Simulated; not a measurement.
## AlAs (F-43m): in-plane stress against strain, fitted and tested on a withheld row

System: AlAs (F-43m), 1 Al and 1 As in the cell. From the study “AlAs (F-43m) under biaxial strain in the (001) plane”.

Method: DFT LDA, scalar-relativistic, plane waves, PAW; PAW set soft_1. Settings shared by all rows: cutoff 420 eV. The PAW files were made for PBE; the program adapts parts of them to the functional of the run, but their partial waves stay those of PBE, an approximation that was not tested in this session. Only the zone centre was solved, so an instability at another wavevector cannot show here.

Stress is positive in compression; energies are extrapolated to zero smearing, and E0 is that at rest; the axis is the normal of the plane; the edges not held and the atoms are relaxed in each cell.

Computed values, one withheld:

```tsv
strain (%)	in-plane stress (GPa)
-4	5.123
-3	?
-2	2.395
-1	1.160
0	0.004
1	-1.080
2	-2.089
3	-3.031
4	-3.911
```

**Question.** What in-plane stress should the row at strain = -3 % hold? Fit a suitable law to the other rows.

**Law.** Hooke's law makes the stress proportional to the strain at first, and higher-order elasticity bends the line, so a cubic is fitted; stress is positive in compression. In symbols, σ = c0 + c1 x + c2 x² + c3 x³, x in %, with in-plane stress in GPa.

**Fit.** Least squares on 8 rows gives c0 = 0.002694, c1 = -1.11847, c2 = 0.037706 and c3 = -6.7158e-4.

```tsv
strain (%)	computed	fit	computed − fit
-4	5.123	5.1229	0.0001
-2	2.395	2.3958	-0.0008
-1	1.160	1.1595	0.0005
0	0.004	0.0027	0.0013
1	-1.080	-1.0787	-0.0013
2	-2.089	-2.0888	-0.0002
3	-3.031	-3.0315	0.0005
4	-3.911	-3.9109	-0.0001
```

The slope at zero strain gives a biaxial modulus of −100 c1 = 112 GPa in the (001) plane.

**Prediction.** At strain = -3 % the law predicts 3.7156 GPa. The computed value is 3.714 GPa, 0.0016 below the prediction (under 0.1 % of it). The row lies between fitted rows, so this is an interpolation. The miss is 2.1 times the rms residual of the fit, 0.0008.

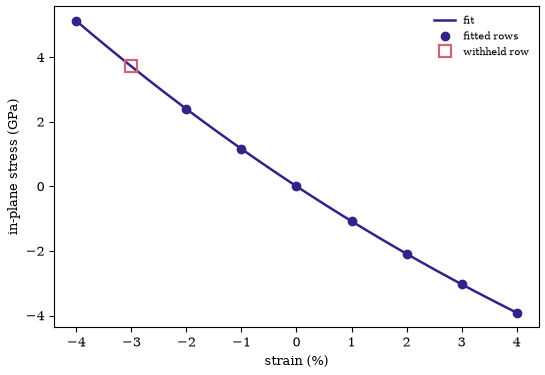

The rows, the fitted law and the withheld row.

Measured cost of this study's runs, whether or not they are used above (LDA, AlAs, 2 atoms, cutoff 420 eV), all on 4 threads of Intel Xeon at 2.50GHz (Skylake/Cascade Lake), shared host:

| run | k-mesh | runs | wall time |
| --- | --- | --- | --- |
| cell relaxation | 8×8×8 | 1 | 5.7 s |
| cell relaxation | 12×12×12 | 9 | 6.4 to 29 s each |
| DFPT phonons | 12×12×12 | 9 | 73 s to 4.2 min each |

[Logs are printed without paths, hosts, clocks, repeated set-up lines and the standing remarks that a program may print on its own settings, such as how far it seeks lower states.]

[Hosts, paths, dates, database ids (printed as entryN), source tags and the programs' standing remarks are cut or masked in the printed files.]
